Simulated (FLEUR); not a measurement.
**Collinear magnetic orders of CrCuO2 with FLEUR**

A self-consistent run ends on one state, which hangs on the start. Several orders of CrCuO2 are started in FLEUR and their energies compared.

Main program and level: FLEUR MaX-R8.1; LDA (VWN) with U = 4.4 eV, J = 0.9 eV on Cr d and U = 6.9 eV, J = 0.9 eV on Cu d; all-electron FLAPW, Dirac cores, scalar-relativistic bands.

**1. Starting point**

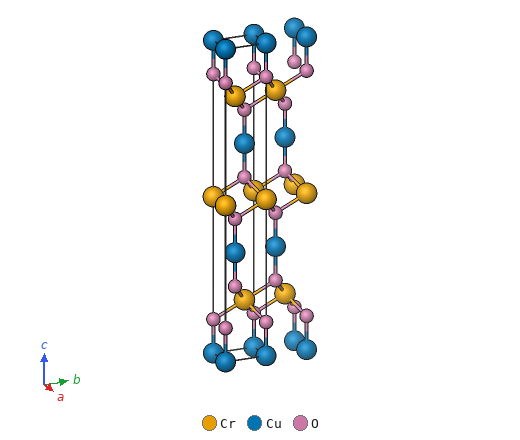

The cell as given, slightly off an axis (chromium orange, copper blue, oxygen pink). 1×2×1 cells are drawn. This picture shows the conventional cell, with its axes. Some periodic images of atoms are drawn too.

**2. Run 1 (ferro ++)**

The parallel start comes first: it shows whether parallel moments hold. A Hubbard U acts on the open shell, since semilocal functionals spread its electrons too much.

inpgen writes inp.xml from crystal.txt; cutoffs, mixing, functional, smearing and local orbitals are then set in the file. The k list default-1 (kpts.xml, not shown) is a Γ-centred 8×8×8 mesh; where the ranks do not divide the number of points, some are split in two of half the weight. The seed on Cu dies away in this run, so the pattern is judged on the other seeded atoms.

inp.xml reads:

```
<?xml version="1.0" encoding="UTF-8" standalone="no"?>
<fleurInput fleurInputVersion="0.39">
   <comment>
      CrCuO2
   </comment>
   <calculationSetup>
      <cutoffs Kmax="4.4" Gmax="13.2" GmaxXC="13.2" numbands="0"/>
      <scfLoop itmax="130" minDistance="0.0001" maxIterBroyd="15" imix="Anderson" alpha="0.05" precondParam="0.0" spinf="2.0" sdNocoIR="T"/>
      <coreElectrons ctail="T" frcor="F" kcrel="0" coretail_lmax="0"/>
      <xcFunctional name="vwn" relativisticCorrections="F"/>
      <magnetism jspins="2"/>
      <soc l_soc="F" theta="0.0" phi="0.0" spav="F"/>
      <expertModes spex="0" secvar="F"/>
      <geometryOptimization l_f="F" forcealpha="1.0" forcemix="BFGS" epsdisp="0.00001" epsforce="0.00001"/>
      <ldaU l_linMix="F" mixParam="0.05" spinf="1.0"/>
   </calculationSetup>
   <cell>
      <bzIntegration valenceElectrons="37.0" mode="hist" fermiSmearingEnergy="0.00110248">
         <kPointListSelection listName="default-1"/>
         <xi:include xmlns:xi="http://www.w3.org/2001/XInclude" href="kpts.xml"> </xi:include>
      </bzIntegration>
      <xi:include xmlns:xi="http://www.w3.org/2001/XInclude" href="sym.xml"> </xi:include>
      <bulkLattice scale="1.0">
         <bravaisMatrix>
            <row-1>    2.8094558294428196     1.6220400793972072    10.7714389102200006</row-1>
            <row-2>   -2.8094558294428196     1.6220400793972072    10.7714389102200006</row-2>
            <row-3>    0.0000000000000000    -3.2440801587944144    10.7714389102200006</row-3>
         </bravaisMatrix>
      </bulkLattice>
   </cell>
   <atomSpecies>
      <species name="Chromium (3.000" element="Cr" atomicNumber="24">
         <mtSphere radius="2.44" gridPoints="807" logIncrement="0.015"/>
         <atomicCutoffs lmax="10" lnonsphr="8"/>
         <electronConfig flipSpins="F">
            <coreConfig>(1s1/2) (2s1/2) (2p1/2) (2p3/2)</coreConfig>
            <valenceConfig>(3s1/2) (3p1/2) (3p3/2) (4s1/2) (3d3/2) (3d5/2)</valenceConfig>
            <stateOccupation state="(4s1/2)" spinUp="0.5" spinDown="0.5"/>
            <stateOccupation state="(3d3/2)" spinUp="1.0" spinDown="1.0"/>
            <stateOccupation state="(3d5/2)" spinUp="3.0" spinDown="0.0"/>
         </electronConfig>
         <energyParameters s="4" p="4" d="3" f="4"/>
         <ldaU l="2" U="4.4" J="0.9" l_amf="F"/>
         <lo type="SCLO" l="0" n="3" eDeriv="0"/>
         <lo type="SCLO" l="1" n="3" eDeriv="0"/>
      </species>
      <species name="Copper (Cu1.001" element="Cu" atomicNumber="29">
         <mtSphere radius="2.17" gridPoints="717" logIncrement="0.017"/>
         <atomicCutoffs lmax="8" lnonsphr="6"/>
         <electronConfig flipSpins="F">
            <coreConfig>(1s1/2) (2s1/2) (2p1/2) (2p3/2) (3s1/2) (3p1/2) (3p3/2)</coreConfig>
            <valenceConfig>(4s1/2) (3d3/2) (3d5/2)</valenceConfig>
            <stateOccupation state="(4s1/2)" spinUp="1.0" spinDown="0.0"/>
         </electronConfig>
         <energyParameters s="4" p="4" d="3" f="4"/>
         <ldaU l="2" U="6.9" J="0.9" l_amf="F"/>
      </species>
      <species name="Oxygen (O)" element="O" atomicNumber="8">
         <mtSphere radius="1.23" gridPoints="407" logIncrement="0.026"/>
         <atomicCutoffs lmax="6" lnonsphr="4"/>
         <electronConfig flipSpins="F">
            <coreConfig>(1s1/2)</coreConfig>
            <valenceConfig>(2s1/2) (2p1/2) (2p3/2)</valenceConfig>
            <stateOccupation state="(2p1/2)" spinUp="0.666667" spinDown="0.666667"/>
            <stateOccupation state="(2p3/2)" spinUp="1.333333" spinDown="1.333333"/>
         </electronConfig>
         <energyParameters s="2" p="2" d="3" f="4"/>
      </species>
   </atomSpecies>
   <atomGroups>
      <atomGroup species="Chromium (3.000">
         <relPos label="                   1">1.000/2.000 1.000/2.000 1.000/2.000</relPos>
         <force calculate="T" relaxXYZ="TTT"/>
      </atomGroup>
      <atomGroup species="Copper (Cu1.001">
         <relPos label="                   2">.0000000000 .0000000000 .0000000000</relPos>
         <force calculate="T" relaxXYZ="TTT"/>
      </atomGroup>
      <atomGroup species="Oxygen (O)">
         <relPos label="                   3">.1079200000 .1079200000 .1079200000</relPos>
         <relPos label="                   4">-.1079200000 -.1079200000 -.1079200000</relPos>
         <force calculate="T" relaxXYZ="TTT"/>
      </atomGroup>
   </atomGroups>
   <output dos="F" band="F" slice="F">
      <bandDOS minEnergy="-.5*Htr" maxEnergy="0.5*Htr" sigma="0.015" storeEVData="T"/>
      <plotting iplot="0" polar="F">
         <plot TwoD="T" vec1="  1.0  0.0  0.0" vec2="  0.0  1.0  0.0" vec3="  0.0  0.0  1.0" zero="  0.0  0.0  0.0" file="plot"/>
      </plotting>
      <moessbauerParams electricFieldGradient="F" isomerShift="F" coreHyperfine="F" valenceHyperfine="F"/>
   </output>
</fleurInput>
```

crystal.txt reads:

```
CrCuO2
&input film=F cartesian=F /
1.48670000000  0.85834664520  5.70000000000
-1.48670000000  0.85834664520  5.70000000000
0.00000000000  -1.71669329040  5.70000000000
1.8897261246
1.0 1.0 1.0

4
24 0.50000000000  0.50000000000  0.50000000000 : 3.000
29 0.00000000000  0.00000000000  0.00000000000 : 1.001
8 0.10792000000  0.10792000000  0.10792000000
8 0.89208000000  0.89208000000  0.89208000000

&kpt div1=8 div2=8 div3=8 gamma=T /
```

The run is started by

```
> OMP_NUM_THREADS=1 inpgen -f crystal.txt > inpgen.log  # inp.xml is then edited as shown
> OMP_NUM_THREADS=1 mpirun -n 4 fleur_MPI > fleur.log
```

Log:

```text
Welcome to FLEUR        (www.flapw.de)
      MaX-Release 8.1          (www.max-centre.eu)

 ========== k-point set info ==========
 Selected k-point list: default-1
 k-point list type: mesh
 0 x 0 x 0
 Number of k points: 68

 ------------Calculation Setup---------------------------
 Number of MPI-tasks      :            4
 Number of PE/node        :            4
 Number of OMP-threads    :            1
 k-points in parallel     :            4
 pe's per k-point         :            1
 No of k-point loops      :           17
 Eigenvalue solver        :       lapack
 Number of basis functions:          456
 Approximate size of matrices (H+S) per k-point:         0.003 GB
 --------------------------------------------------------
 no density matrix found ... skipping LDA+U
 Reset of history
 Iteration:     1   Distance:      43.64244668 me/bohr^3
 Iteration:     2   Distance:      32.95944918 me/bohr^3
 Iteration:     3   Distance:      28.60972782 me/bohr^3
 Iteration:     4   Distance:      15.82413396 me/bohr^3
 Iteration:     5   Distance:      18.46771064 me/bohr^3
 Iteration:     6   Distance:       4.66329132 me/bohr^3
 Iteration:     7   Distance:       3.67310753 me/bohr^3
 Iteration:     8   Distance:       1.85953392 me/bohr^3
 Iteration:     9   Distance:       1.38433324 me/bohr^3
 Iteration:    10   Distance:       0.51220430 me/bohr^3
 Iteration:    11   Distance:       0.53036956 me/bohr^3
 Iteration:    12   Distance:       0.37433335 me/bohr^3
 Iteration:    13   Distance:       0.28293888 me/bohr^3
 Iteration:    14   Distance:       0.09853244 me/bohr^3
 Iteration:    15   Distance:       0.06613142 me/bohr^3
 Iteration:    16   Distance:       0.01548602 me/bohr^3
 Iteration:    17   Distance:       0.01309204 me/bohr^3
 Iteration:    18   Distance:       0.00876810 me/bohr^3
 Iteration:    19   Distance:       0.00692067 me/bohr^3
 Iteration:    20   Distance:       0.00198575 me/bohr^3
 Iteration:    21   Distance:       0.00160569 me/bohr^3
 Iteration:    22   Distance:       0.00134206 me/bohr^3
 Iteration:    23   Distance:       0.00027195 me/bohr^3
 Iteration:    24   Distance:       0.00010239 me/bohr^3
 Iteration:    25   Distance:       0.00005597 me/bohr^3

 ********************************************************************
 Run finished successfully
 Stop message:
   all done
 ********************************************************************

--- out.xml (last complete iteration) ---
<iteration numberForCurrentRun="   25" overallNumber="   25">
         [... left out ...]
         <bandgap value="2.2904994889" units="eV"/>
         <sumValenceSingleParticleEnergies value="-11.1802151720" units="Htr"/>
         <FermiEnergy value="0.2396786956" units="Htr"/>
         <valenceDensity>
            <mtCharges spin="1">
               <mtCharge atomType="1" total="8.0261020" s="1.1802775" p="3.2628589" d="3.4550334" f="0.0890254"/>
               <mtCharge atomType="2" total="4.9534785" s="0.1779068" p="0.1218366" d="4.6280791" f="0.0179610"/>
               <mtCharge atomType="3" total="1.9010571" s="0.5845148" p="1.3134982" d="0.0026882" f="0.0003044"/>
            </mtCharges>
            <mtCharges spin="2">
               <mtCharge atomType="1" total="5.1664003" s="1.1576383" p="3.2429651" d="0.6424879" f="0.0845400"/>
               <mtCharge atomType="2" total="4.9350895" s="0.1658457" p="0.1168288" d="4.6275497" f="0.0173570"/>
               <mtCharge atomType="3" total="1.8983498" s="0.5862544" p="1.3103871" d="0.0015149" f="0.0001614"/>
            </mtCharges>
            <spinDependentCharge spin="1" total="20.0000000" interstitial="3.2183052" mtSpheres="16.7816948"/>
            <spinDependentCharge spin="2" total="17.0000000" interstitial="3.1018106" mtSpheres="13.8981894"/>
            <totalCharge value="37.0000000000"/>
         </valenceDensity>
         [... left out ...]
         <allElectronCharges>
            <spinDependentCharge spin="1" total="36.0000000" interstitial="3.2227083" mtSpheres="32.7772917"/>
            <spinDependentCharge spin="2" total="33.0000000" interstitial="3.1062064" mtSpheres="29.8937936"/>
            <totalCharge value="68.9999999747"/>
         </allElectronCharges>
         <magneticMomentsInMTSpheres units="muBohr">
            <globalMagMoment atomType="1" vec="0.00000   0.00000   2.85970"/>
            <localMagMoment atomType="1" vec="0.00000   0.00000   2.85970"/>
            <globalMagMoment atomType="2" vec="0.00000   0.00000   0.01838"/>
            <localMagMoment atomType="2" vec="0.00000   0.00000   0.01838"/>
            <globalMagMoment atomType="3" vec="0.00000   0.00000   0.00271"/>
            <localMagMoment atomType="3" vec="0.00000   0.00000   0.00271"/>
         </magneticMomentsInMTSpheres>
         <moessbauerParams unitsHFF="kG" unitsIS="e/bohr^3" unitsEFG="Htr/bohr^2">
         </moessbauerParams>
         <totalEnergy value="    -2850.8547391167" units="Htr">
            <sumOfEigenvalues value="    -1629.7131492566">
               <coreElectrons value="-1618.5329340846"/>
               <valenceElectrons value="-11.1802151720"/>
            </sumOfEigenvalues>
            <densityCoulombPotentialIntegral value="-4348.7844328311"/>
            <densityEffectivePotentialIntegral value="-4518.1626026973"/>
            <chargeDenXCDenIntegral value="-128.0222866068"/>
            <FockExchangeEnergyValence value="0.0000000000"/>
            <FockExchangeEnergyCore value="0.0000000000"/>
            <atomTypeDependentContributions atomType="1">
               <electronNucleiInteractionDifferentMTs value="1250.6382927069"/>
               <MadelungTerm value="-6.8102172883"/>
            </atomTypeDependentContributions>
            <atomTypeDependentContributions atomType="2">
               <electronNucleiInteractionDifferentMTs value="1987.8285375686"/>
               <MadelungTerm value="-11.3976459559"/>
            </atomTypeDependentContributions>
            <atomTypeDependentContributions atomType="3">
               <electronNucleiInteractionDifferentMTs value="167.5325827791"/>
               <MadelungTerm value="-13.8337099584"/>
            </atomTypeDependentContributions>
            <dftUCorrection value="-1.1512967221"/>
            <tkbTimesEntropy value="0.0000000000"/>
            <freeEnergy value="-2850.8547391167"/>
            <extrapolationTo0K value="-2850.8547391167"/>
         </totalEnergy>
         <ldaUDensityMatrix>
            <densityMatrixFor spin="1" atomType="1" uIndex="1" l="2" U="4.40000000" J="0.90000000">
               (+0.71340,+0.00000) (+0.00000,+0.00000) (+0.00000,+0.00000) (+0.00000,-0.31034) (+0.00000,+0.00000)
               (+0.00000,+0.00000) (+0.54063,+0.00000) (+0.00000,+0.00000) (+0.00000,+0.00000) (+0.00000,+0.31034)
               (+0.00000,+0.00000) (+0.00000,+0.00000) (+0.94698,+0.00000) (+0.00000,+0.00000) (+0.00000,+0.00000)
               (+0.00000,+0.31034) (+0.00000,+0.00000) (+0.00000,+0.00000) (+0.54063,+0.00000) (+0.00000,+0.00000)
               (+0.00000,+0.00000) (+0.00000,-0.31034) (+0.00000,+0.00000) (+0.00000,+0.00000) (+0.71340,+0.00000)
            </densityMatrixFor>
            <densityMatrixFor spin="1" atomType="2" uIndex="2" l="2" U="6.90000000" J="0.90000000">
               (+0.93581,+0.00000) (+0.00000,+0.00000) (+0.00000,+0.00000) (+0.00000,+0.00071) (+0.00000,+0.00000)
               (+0.00000,+0.00000) (+0.95085,+0.00000) (+0.00000,+0.00000) (+0.00000,+0.00000) (+0.00000,-0.00071)
               (+0.00000,+0.00000) (+0.00000,+0.00000) (+0.85475,+0.00000) (+0.00000,+0.00000) (+0.00000,+0.00000)
               (+0.00000,-0.00071) (+0.00000,+0.00000) (+0.00000,+0.00000) (+0.95085,+0.00000) (+0.00000,+0.00000)
               (+0.00000,+0.00000) (+0.00000,+0.00071) (+0.00000,+0.00000) (+0.00000,+0.00000) (+0.93581,+0.00000)
            </densityMatrixFor>
            <densityMatrixFor spin="2" atomType="1" uIndex="1" l="2" U="4.40000000" J="0.90000000">
               (+0.13274,+0.00000) (+0.00000,+0.00000) (+0.00000,+0.00000) (+0.00000,+0.09260) (+0.00000,+0.00000)
               (+0.00000,+0.00000) (+0.16625,+0.00000) (+0.00000,+0.00000) (+0.00000,+0.00000) (+0.00000,-0.09260)
               (+0.00000,+0.00000) (+0.00000,+0.00000) (+0.04451,+0.00000) (+0.00000,+0.00000) (+0.00000,+0.00000)
               (+0.00000,-0.09260) (+0.00000,+0.00000) (+0.00000,+0.00000) (+0.16625,+0.00000) (+0.00000,+0.00000)
               (+0.00000,+0.00000) (+0.00000,+0.09260) (+0.00000,+0.00000) (+0.00000,+0.00000) (+0.13274,+0.00000)
            </densityMatrixFor>
            <densityMatrixFor spin="2" atomType="2" uIndex="2" l="2" U="6.90000000" J="0.90000000">
               (+0.93591,+0.00000) (+0.00000,+0.00000) (+0.00000,+0.00000) (+0.00000,+0.00017) (+0.00000,+0.00000)
               (+0.00000,+0.00000) (+0.95211,+0.00000) (+0.00000,+0.00000) (+0.00000,+0.00000) (+0.00000,-0.00017)
               (+0.00000,+0.00000) (+0.00000,+0.00000) (+0.85151,+0.00000) (+0.00000,+0.00000) (+0.00000,+0.00000)
               (+0.00000,-0.00017) (+0.00000,+0.00000) (+0.00000,+0.00000) (+0.95211,+0.00000) (+0.00000,+0.00000)
               (+0.00000,+0.00000) (+0.00000,+0.00017) (+0.00000,+0.00000) (+0.00000,+0.00000) (+0.93591,+0.00000)
            </densityMatrixFor>
         </ldaUDensityMatrix>
         <ldaUDensityMatrixConvergence>
            <distance spin="1" distance="0.000001"/>
            <distance spin="2" distance="0.000001"/>
         </ldaUDensityMatrixConvergence>
         <densityConvergence units="me/bohr^3">
            <chargeDensity spin="1" distance="0.0000403564"/>
            <chargeDensity spin="2" distance="0.0000232664"/>
            <overallChargeDensity distance="0.0000559659"/>
            <spinDensity distance="0.0000347527"/>
         </densityConvergence>
      </iteration>
```

Run time: 75 s. Hardware: 4 MPI ranks of Intel Xeon Platinum 8488C (Sapphire Rapids), shared host; peak memory 0.34 GiB.

Spin moment in the muffin-tin sphere by atom:

```tsv
atom	spin moment in the muffin-tin sphere (μB)
Cr1	2.86
Cu2	0.02
O3	0.00
O4	0.00
```

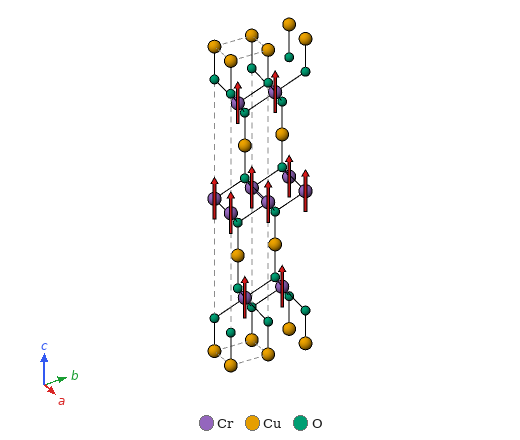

Spin moment in the muffin-tin sphere as arrows, the longest 2.86 μB. Up and down stand for the sign. Arrows give size and sign along the axis of quantisation, drawn up and down the page. 1×2×1 conventional cells are drawn. Some periodic images of atoms are drawn too.

Read from the output:

```yaml
free_energy: -77575.7094 eV
program_s_band_gap_on_this_mesh_in_a_metal_only_a_level_spacing: 2.290 eV
magnetization: 3 μB
final_state: ferromagnetic
```

After 25 cycles the largest moment stands at 2.86 μB.

(Part 1 of 3 ends here.)

[Logs and program files are shortened in this print: banners, set-up blocks, solver, clock and traceback lines can be left out without a mark of their own.]

[Logs are printed without paths, hosts, clocks, repeated set-up lines and the standing remarks that a program may print on its own settings, such as how far it seeks lower states.]

[Hosts, paths, dates, database ids (printed as entryN), source tags and the programs' standing remarks are cut or masked in the printed files.]

[Where a cell is said to come from a database of computed structures, the database is the Materials Project.]
